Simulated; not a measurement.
# SiRu: structure types compared, part 2 of 3

Which of 2 starting structures gives the lowest energy for SiRu? Each is relaxed alike.

DFT PBE, scalar-relativistic, plane waves, PAW. Earlier steps stand in the parts before.

## 4. Full relaxation (candidate A)

Input file input.yaml:

```yaml
crystal:
  lattice:
    - [4.7363599848, 0.0, 0.0]
    - [0.0, 4.7363599848, 0.0]
    - [0.0, 0.0, 4.7363599848]
  atoms:
    - { symbol: Si, position: [0.1624957658, 0.3375042342, 0.6624957658] }
    - { symbol: Si, position: [0.3375042342, 0.6624957658, 0.1624957658] }
    - { symbol: Si, position: [0.6624957658, 0.1624957658, 0.3375042342] }
    - { symbol: Si, position: [0.8375042342, 0.8375042342, 0.8375042342] }
    - { symbol: Ru, position: [0.8709413132, 0.6290586868, 0.3709413132] }
    - { symbol: Ru, position: [0.6290586868, 0.3709413132, 0.8709413132] }
    - { symbol: Ru, position: [0.3709413132, 0.8709413132, 0.6290586868] }
    - { symbol: Ru, position: [0.1290586868, 0.1290586868, 0.1290586868] }
basis:
  ecutwfc: 420
kpoints:
  mp_grid: { grid: [8, 8, 8] }
hamiltonian:
  xc: pbe
scf:
  occupations: { method: gaussian, width: 0.01 }
output:
  forces: true
  stress: true
  eigenvalues: true
relax:
  adjacent_minimum: "off"
  f_tol: 0.01
  max_steps: 80
  cell: { stress_tol: 0.05 }
```

Launch:

```
dft run input.yaml --threads 1 --pin off --max-ram 2560MiB --backend cpu --events-out ev --progress --plain --runs-dir out
```

The log of the run:

```text
Warning: RAYON_NUM_THREADS=1 ignored (pool sized by the plan → 1); use --threads N
Engine: dft, aarch64-unknown-linux-gnu
Pseudopotentials: kind: paw
Pseudopotential: Si, paw, valence charge 4, recommended cutoff 420 eV (normal), Si.paw
Pseudopotential: Ru, paw, valence charge 16, recommended cutoff 420 eV (normal), Ru.paw
Functional definition: PBE
  parameter kappa = 0.804
  parameter beta = 0.06672455060314922
  exchange = pbe_x(kappa = kappa, mu = beta*pi^2/3)
  correlation = pbe_c(beta = beta)
Crystal: 8 atoms, lattice volume = 106.251 Å³
Basis set: ecut = 420 eV, 2103 PW (Γ), exchange–correlation on 64×64×64 points (8 copies of the dense FFT grid, shifted against one another)
Bands: 48, of which v1, the nominal top of the filled ones, is band 40 counted from 1 (39 counted from 0)
Symmetry: 12 space group operations
Space group: P213 (ITA 198), of the structure as read, at distance tolerance 4.7e-5 Å
k-points: 45 of 512 (time reversal used)
Non-local potential: Si, projectors of the file, l = 0: 2, l = 1: 2, l = 2: 2
Non-local potential: Ru, projectors of the file, l = 0: 3, l = 1: 2, l = 2: 2, l = 3: 1
PAW form: soft (Blöchl's): semilocal exchange-correlation on the pseudo side does not see the compensation charge
PAW one-centre angular grid: Si, 110 points (default); XC on 64 Gauss nodes
PAW one-centre angular grid: Ru, 590 points (default); XC on 64 Gauss nodes
Initial density: superposition of atomic densities (neutral atoms: chi_scale 0, normalization atom), corrected by the library's trained network
Initial wavefunctions: pseudopotential atomic-orbital guess
Functional: x = pbe(κ = 0.804, μ = 0.2195149727645171), c = pbe(β = 0.06672455060314922)
SCF iter   1: F=—  HF=-26063.069084 eV  |F-HF|=—  |Δ(HF+E_count)|=         —  Δρ=1.03e-2  dr2=4.70e-2  ethr=1.77e-3  ⟨swp⟩=6.4  Hψ=8114  notcnv=0
preconditioner: auto → Resta (q_TF=auto, 2.602 Å⁻¹)  ε∞=15.2  [insulator: Δε(μ)=0.258 eV  Ē_g=6.630 eV  σ=0.010 eV  W_gap=1.00  n_scr=26 (ndim 8)  ℏωp=25.0 eV  f_vac=0.000  D(μ)=0.00/eV (n_scr^D=0)  ε∞_Penn≈15.2]
SCF iter   2: F=—  HF=-26063.062123 eV  |F-HF|=—  |Δ(HF+E_count)|=   6.96e-3  Δρ=5.21e-3  dr2=1.24e-2  ethr=5.88e-5  ⟨swp⟩=2.0  Hψ=2773  notcnv=0  defer=126
SCF iter   3: F=—  HF=-26063.060352 eV  |F-HF|=—  |Δ(HF+E_count)|=   1.77e-3  Δρ=5.91e-4  dr2=2.02e-4  ethr=1.55e-5  ⟨swp⟩=2.6  Hψ=3648  notcnv=0  defer=128
SCF iter   4: F=—  HF=-26063.060342 eV  |F-HF|=—  |Δ(HF+E_count)|=   9.88e-6  Δρ=1.05e-4  dr2=9.73e-6  ethr=2.52e-7  ⟨swp⟩=2.6  Hψ=3816  notcnv=0  defer=128
SCF iter   5: F=—  HF=-26063.060308 eV  |F-HF|=—  |Δ(HF+E_count)|=   3.38e-5  Δρ=2.43e-5  dr2=4.24e-7  ethr=1.22e-8  ⟨swp⟩=2.1  Hψ=3019  notcnv=0  defer=128
SCF iter   6: F=-26063.060308 eV  HF=-26063.060308 eV  |F-HF|=2.57e-8  |Δ(HF+E_count)|=   2.07e-8  Δρ=7.40e-6  dr2=4.82e-8  ethr=1.25e-10  ⟨swp⟩=9.0  Hψ=9181  notcnv=0
SCF 1 converged in 6 iterations: F = -26063.060308 eV  dr2 = 4.82e-8
relax step   1: F+E_penalty+E_count = -26063.06030844 eV  Δ(F+E_penalty+E_count) = +0.000e0 eV  max|allowed force component| = 5.678e-3 eV/Å  Δτ_max = 0.0000 Å  P = -0.014 GPa  Ω = 106.251 Å³  (6 SCF iters, dr2 threshold 1.00e-7 eV, accepted)
Initial density: handed on by an earlier stage of this run
Initial wavefunctions: pseudopotential atomic-orbital guess (no wavefunctions were taken with the density)
iter 1 solved again at ethr=1.10e-7 eV; its pass at ethr=3.10e-3 eV (dr2=8.77e-5 eV) is discarded
SCF iter   1: F=—  HF=-26063.060340 eV  |F-HF|=—  |Δ(HF+E_count)|=         —  Δρ=8.78e-6  dr2=7.67e-8  ethr=1.10e-7  ⟨swp⟩=3.3  Hψ=14714  notcnv=0
preconditioner: auto → Resta (q_TF=auto, 2.602 Å⁻¹)  ε∞=15.2  [insulator: Δε(μ)=0.234 eV  Ē_g=6.622 eV  σ=0.010 eV  W_gap=1.00  n_scr=26 (ndim 8)  ℏωp=25.0 eV  f_vac=0.000  D(μ)=0.00/eV (n_scr^D=0)  ε∞_Penn≈15.2]
SCF iter   2: F=—  HF=-26063.060308 eV  |F-HF|=—  |Δ(HF+E_count)|=   3.12e-5  Δρ=3.64e-6  dr2=8.56e-9  ethr=9.59e-11  ⟨swp⟩=2.3  Hψ=3981  notcnv=0
SCF iter   3: F=—  HF=-26063.060308 eV  |F-HF|=—  |Δ(HF+E_count)|=  4.55e-10  Δρ=1.50e-6  dr2=1.76e-9  ethr=1.07e-11  ⟨swp⟩=1.2  Hψ=2277  notcnv=0
iter 4 did not close the SCF: its close was put off for the readings that it lacked (scf_convergence_deferred on its scf_iter line)
SCF iter   4: F=-26063.060308 eV  HF=-26063.060308 eV  |F-HF|=1.09e-11  |Δ(HF+E_count)|=  2.18e-11  Δρ=2.41e-7  dr2=5.74e-11  ethr=2.20e-12  ⟨swp⟩=2.7  Hψ=3706  notcnv=0
iter 5 did not close the SCF: its close was put off for the readings that it lacked (scf_convergence_deferred on its scf_iter line)
SCF iter   5: F=-26063.060308 eV  HF=-26063.060308 eV  |F-HF|=0.00e0  |Δ(HF+E_count)|=    0.00e0  Δρ=3.87e-8  dr2=1.35e-12  ethr=1.00e-12  ⟨swp⟩=1.0  Hψ=2160  notcnv=0
iter 6 did not close the SCF: its close was put off for the readings that it lacked (scf_convergence_deferred on its scf_iter line)
SCF iter   6: F=-26063.060308 eV  HF=-26063.060308 eV  |F-HF|=7.28e-12  |Δ(HF+E_count)|=  3.64e-12  Δρ=1.54e-8  dr2=2.40e-13  ethr=1.00e-12  ⟨swp⟩=1.0  Hψ=2160  notcnv=0
iter 7 did not close the SCF: its close was put off for the readings that it lacked (scf_convergence_deferred on its scf_iter line)
SCF iter   7: F=-26063.060308 eV  HF=-26063.060308 eV  |F-HF|=3.64e-12  |Δ(HF+E_count)|=  3.64e-12  Δρ=6.85e-9  dr2=2.16e-14  ethr=1.00e-12  ⟨swp⟩=1.0  Hψ=2160  notcnv=0
SCF iter   8: F=-26063.060308 eV  HF=-26063.060308 eV  |F-HF|=0.00e0  |Δ(HF+E_count)|=    0.00e0  Δρ=2.59e-9  dr2=5.16e-15  ethr=1.00e-12  ⟨swp⟩=2.0  Hψ=4680  notcnv=0
SCF 2 converged in 8 iterations: F = -26063.060308 eV  dr2 = 5.16e-15
relax step   2: F+E_penalty+E_count = -26063.06030846 eV  Δ(F+E_penalty+E_count) = -2.079e-8 eV  max|allowed force component| = 5.654e-3 eV/Å  Δτ_max = 0.0000 Å  P = -0.014 GPa  Ω = 106.251 Å³  stress off target by 1.36e-2 GPa  SCF on the basis re-selected at this cell (its energy is not comparable with the rows above)  (8 SCF iters)
basis re-selected at this cell: Δ(F+E_penalty+E_count) = -2.079e-8 eV, ΔP = +0.000 GPa vs the last step (what re-selecting the basis moved, of the pressure what is left beyond the Pulay correction that the steps carried, after the strain that the cell walked since its last selection, with what the two solves' SCF thresholds leave and, on support functions, any second-order correction that the steps lacked; it is no measure of the basis error at this ecutwfc). This SCF's stress stands 1.36e-2 GPa from its target on what of the cell is left free (relax.cell.stress_tol is 5.00e-2 GPa) and its largest allowed force component is 5.65e-3 eV/Å (relax.f_tol is 1.00e-2 eV/Å): within both
SCF converged after 8 iterations
Free energy (F): -26063.060308 eV
Harris-Foulkes:  -26063.060308 eV  (|F-HF|=0.00e0)
Internal energy: -26063.060308 eV  (E = F + TS)
E sigma→0 (E₀):  -26063.060308 eV
Fermi energy:    17.864097 eV
--- Per-component energies (eV) ---
  E_band       = -384.475450
  E_kinetic    = 2240.890417
  E_local      = -7074.971592  (includes V_loc(G=0)·N_el)
  E_nonlocal   = 1473.501964
  E_hartree    = 2515.761394
  E_xc         = -992.266990
  E_vxc        = -1156.641566  (∫ρ·V_xc dr)
  E_paw        = -15895.502124  (= ΣΔE_a)
  E_vpaw       = -898.776789  (= ΣTr[D̂ρ^β])
  E_aug_tail   = -0.000667  (compensation charges beyond the density's cutoff)
  E_ewald      = -8330.472710
  E_smearing   = -0.000000  (= −TS)
  E_closure    = -0.000000  (closes the sum)
  Σ components = -26063.060308   (vs F -26063.060308, Δ=0.00e0)
--- Forces (eV/Å), atoms counted from 1 ---
  atom   1  Si    -0.00191524     0.00191524    -0.00191524
  atom   2  Si     0.00191524    -0.00191524    -0.00191524
  atom   3  Si    -0.00191524    -0.00191524     0.00191524
  atom   4  Si     0.00191524     0.00191524     0.00191524
  atom   5  Ru    -0.00565419     0.00565419    -0.00565419
  atom   6  Ru     0.00565419    -0.00565419    -0.00565419
  atom   7  Ru    -0.00565419    -0.00565419     0.00565419
  atom   8  Ru     0.00565419     0.00565419     0.00565419
  max |Σ_I F_I| component: 4.86e-17 eV/Å
--- Stress (GPa, compression-positive) ---
       -0.013597       0.000000       0.000000
        0.000000      -0.013597       0.000000
        0.000000       0.000000      -0.013597
  P = ⅓ Tr σ = -0.0136 GPa (-0.136 kbar)
--- Band table (eV; the first three rows and the last of 45) ---
  k-point 0: bands = ["-54.9039", "-54.8579", "-54.8579", "-54.8579", "-25.1381", "-25.1381", "-25.1381", "-24.9712", "-24.9564", "-24.9564", "-24.9564", "-24.8085", "-24.8085", "-24.7498", "-24.7498", "-24.7498", "5.4157", "9.4979", "9.4979", "9.4979", "12.4534", "12.4534", "12.4534", "13.2613", "13.3445", "13.3445", "13.3445", "14.1364", "14.1364", "14.1364", "14.1513", "14.1513", "15.4136", "15.4136", "15.4136", "17.2738", "17.2738", "17.2738", "17.4522", "17.4522", "18.7574", "18.7574", "18.7574", "20.8462", "20.8462", "20.8462", "22.1622", "22.1622"]
  k-point 1: bands = ["-54.9026", "-54.8632", "-54.8575", "-54.8543", "-25.1541", "-25.1405", "-25.1165", "-24.9792", "-24.9771", "-24.9607", "-24.9274", "-24.8074", "-24.8028", "-24.7550", "-24.7540", "-24.7469", "5.5260", "9.0260", "9.5190", "9.8766", "11.9187", "12.5424", "12.8356", "13.0910", "13.0962", "13.3861", "13.7729", "14.0427", "14.0725", "14.1714", "14.2476", "14.2645", "15.1950", "15.4679", "15.6495", "16.9816", "17.0199", "17.3876", "17.4474", "17.6408", "18.4551", "18.6838", "19.1128", "20.6074", "20.8018", "20.9905", "21.8803", "22.1756"]
  k-point 2: bands = ["-54.8987", "-54.8700", "-54.8563", "-54.8525", "-25.1633", "-25.1468", "-25.0912", "-24.9935", "-24.9932", "-24.9708", "-24.8947", "-24.8055", "-24.7892", "-24.7653", "-24.7617", "-24.7472", "5.8491", "8.4346", "9.5878", "10.1249", "11.5048", "12.6659", "12.8072", "12.9435", "13.0901", "13.4886", "13.9787", "14.0521", "14.1827", "14.1965", "14.3918", "14.4870", "15.1049", "15.5501", "15.7527", "16.4468", "16.8109", "17.2247", "17.4513", "17.7473", "18.2046", "18.4877", "19.6054", "20.4048", "20.6635", "21.1454", "21.3382", "22.2388"]
  k-point 44: bands = ["-54.8694", "-54.8694", "-54.8694", "-54.8694", "-25.1191", "-25.1191", "-25.1191", "-25.1191", "-24.9173", "-24.9173", "-24.9173", "-24.9173", "-24.7456", "-24.7456", "-24.7456", "-24.7456", "8.8305", "8.8305", "8.8305", "8.8305", "11.6626", "11.6626", "11.6626", "11.6626", "13.7741", "13.7741", "13.7741", "13.7741", "13.8940", "13.8940", "13.8940", "13.8940", "16.3103", "16.3103", "16.3103", "16.3103", "16.7112", "16.7112", "16.7112", "16.7112", "18.4431", "18.4431", "18.4431", "18.4431", "21.9543", "21.9543", "21.9543", "21.9543"]
--- Relaxed structure (1 steps of the walk, 1 accepted, 1 SCFs on fresh bases) ---
  F+E_penalty+E_count = -26063.06030846 eV   max|allowed force component| = 5.654e-3 eV/Å   (the final SCF, on the basis selected at the relaxed cell)
  cell:  # Å, volume = 106.2513 Å³
    - [4.7363599848, 0.0, 0.0]
    - [0.0, 4.7363599848, 0.0]
    - [0.0, 0.0, 4.7363599848]
  atoms:
    - { symbol: Si, position: [0.1624957658, 0.33750423420000003, 0.6624957658000001] }
    - { symbol: Si, position: [0.33750423420000003, 0.6624957658000001, 0.1624957658] }
    - { symbol: Si, position: [0.6624957658000001, 0.1624957658, 0.33750423420000003] }
    - { symbol: Si, position: [0.8375042342000001, 0.8375042342000001, 0.8375042342000001] }
    - { symbol: Ru, position: [0.8709413132, 0.6290586868000001, 0.37094131320000007] }
    - { symbol: Ru, position: [0.6290586868000001, 0.37094131320000007, 0.8709413132] }
    - { symbol: Ru, position: [0.37094131320000007, 0.8709413132, 0.6290586868000001] }
    - { symbol: Ru, position: [0.1290586868, 0.1290586868, 0.1290586868] }
```

Wall time 51 s (1 thread of Arm Neoverse V1, shared host); peak memory 0.43 GiB.

Step by step:

| step | energy from step 1 (eV/cell) | largest force component (eV/Å) | pressure (GPa) | volume (Å³) |
| --- | --- | --- | --- | --- |
| 1 | 0.0000 | 0.0057 | -0.01 | 106.25 |
| 2 | 0.0000 | 0.0057 | -0.01 | 106.25 |

Step 1 is the start. Step 2 repeats the geometry before it on a plane-wave basis chosen anew for that cell, so its energy need not be comparable with the rows above.

|  | before | after | change |
| --- | --- | --- | --- |
| a (Å) | 4.736 | 4.736 | 0.0 % |
| b (Å) | 4.736 | 4.736 | 0.0 % |
| c (Å) | 4.736 | 4.736 | 0.0 % |
| volume (Å³/atom) | 13.28 | 13.28 | 0.0 % |
| shortest distance (Å) | 2.392 | 2.392 | 0.0 % |
| space group (0.01 Å) | P2_13 | P2_13 | same |

The run keeps the 12 symmetry operations of the start, so it could not have lowered the symmetry.

## 5. Variant: ecutwfc 29.4 Ry, hubbard.sites [{species: Ru, l: d, u_eff: 4.0}], hubbard.double_counting amf

input.yaml, as its differences from that of step 4:

```diff
@@ -15,3 +15,3 @@
 basis:
-  ecutwfc: 420
+  ecutwfc: "29.4 Ry"
 kpoints:
@@ -20,2 +20,3 @@
   xc: pbe
+  hubbard: { sites: [{ species: Ru, l: d, u_eff: 4.0 }], double_counting: amf }
 scf:
@@ -24,4 +25,4 @@
   forces: true
+  eigenvalues: true
   stress: true
-  eigenvalues: true
 relax:
```

Launch:

```
dft run input.yaml --threads 1 --pin off --max-ram 2560MiB --backend cpu --events-out ev --progress --plain --runs-dir out
```

The log of the run (excerpt; [...] marks lines left out):

```text
Warning: basis.ecutwfc = 400.00737781602356 eV is below the records' recommended 420 eV, and the density's cutoff is lower with it unless basis.ecutrho_ratio is high enough to keep the records' density cutoff: compare with a run at a higher cutoff
Warning: RAYON_NUM_THREADS=1 ignored (pool sized by the plan → 1); use --threads N
Si: projections on atomic orbitals take those of the free atom [Ne] 3s2 3p2, of charge +0.00 (hamiltonian.pseudopotentials.projection_atoms); the dataset's partial waves leave at most 6.1e-8 of an orbital's norm unspanned inside its sphere
[...]
    - { symbol: Si, position: [0.338634710203324, 0.6613652897966762, 0.16136528979667605] }
    - { symbol: Si, position: [0.6613652897966762, 0.16136528979667605, 0.338634710203324] }
    - { symbol: Si, position: [0.8386347102033239, 0.8386347102033239, 0.8386347102033239] }
    - { symbol: Ru, position: [0.8694224758823799, 0.6305775241176204, 0.36942247588237986] }
    - { symbol: Ru, position: [0.6305775241176204, 0.36942247588237986, 0.8694224758823799] }
    - { symbol: Ru, position: [0.36942247588237986, 0.8694224758823799, 0.6305775241176204] }
    - { symbol: Ru, position: [0.1305775241176202, 0.1305775241176202, 0.1305775241176202] }
```

It took 2 min on 1 thread of Arm Neoverse V1, shared host; peak memory 0.54 GiB.

| run | ending | energy change | pressure (GPa) | gap (eV) | force (eV/Å) | cycles | time |
| --- | --- | --- | --- | --- | --- | --- | --- |
| step 4 | converged | 0 | 0.0 | 0.23 | 0.01 | - | 51 s |
| variant | converged | -74.6 meV/atom (U changed: no physical gain or loss) | 0.0 | 0.49 | 0.00 | - | 2 min |

Changing the cutoff and Hubbard U moves the energy by -74.6 meV/atom, and the gap on the mesh goes from 0.23 to 0.49 eV. The U term adds an energy of its own, so the shift says nothing about which run is better. The log warns that the cutoff is under what these potentials recommend, so the shift holds truncation error. Cost: 2 min against 51 s.

## 6. Candidate B: structure listed in a database for this formula (Pm-3m, No. 221)

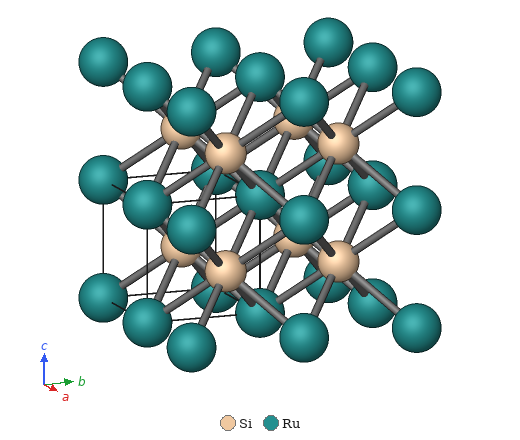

The start of candidate B, seen slightly off an axis (silicon light orange, ruthenium teal); 2×2×2 cells, with atoms on the faces drawn twice.

```xyz
2
Lattice="2.9161 0.0000 0.0000 0.0000 2.9161 0.0000 0.0000 0.0000 2.9161" Properties=species:S:1:pos:R:3 pbc="T T T"
Si    1.4581    1.4581    1.4581
Ru    0.0000    0.0000    0.0000
```

## 7. Probe: one point at the start (candidate B)

Input file input.yaml:

```yaml
crystal:
  lattice:
    - [2.91612407, 0.0, 0.0]
    - [0.0, 2.91612407, 0.0]
    - [0.0, 0.0, 2.91612407]
  atoms:
    - { symbol: Si, position: [0.5, 0.5, 0.5] }
    - { symbol: Ru, position: [0.0, 0.0, 0.0] }
basis:
  ecutwfc: 420
kpoints:
  mp_grid: { grid: [6, 6, 6] }
hamiltonian:
  xc: pbe
scf:
  occupations: { method: gaussian, width: 0.1 }
  lower_state_search: "off"
output:
  forces: true
  stress: true
  eigenvalues: true
```

Launch:

```
dft run input.yaml --threads 1 --pin off --max-ram 2560MiB --backend cpu --events-out ev --progress --plain --runs-dir out
```

The log of the run (excerpt; [...] marks lines left out):

```text
Warning: RAYON_NUM_THREADS=1 ignored (pool sized by the plan → 1); use --threads N
[...]
Pseudopotentials: kind: paw
Pseudopotential: Si, paw, valence charge 4, recommended cutoff 420 eV (normal), Si.paw
Pseudopotential: Ru, paw, valence charge 16, recommended cutoff 420 eV (normal), Ru.paw
Functional definition: PBE
[...]
Crystal: 2 atoms, lattice volume = 24.798 Å³
[...]
  atom   2  Ru    -0.00000000     0.00000000     0.00000000
[...]
--- Stress (GPa, compression-positive) ---
        5.971708       0.000000       0.000000
        0.000000       5.971708       0.000000
        0.000000       0.000000       5.971708
  P = ⅓ Tr σ = 5.9717 GPa (59.717 kbar)
--- Band table (eV; the first three rows and the last of 20) ---
  k-point 0: bands = ["-53.3336", "-23.2655", "-23.2655", "-23.2655", "6.4443", "14.4652", "14.4652", "18.6929", "18.6929", "18.6929", "22.2974", "22.2974", "22.2974", "29.0398"]
[...]
```

Wall time 0.69 s (1 thread of Arm Neoverse V1, shared host); peak memory 0.26 GiB.

Read-out: pressure 6.0 GPa, largest force 0.00 eV/Å, gap on this mesh none (metal). Stress or forces are large, so a loose relaxation on a coarse mesh comes first.

(Continued in part 3 of 3.)
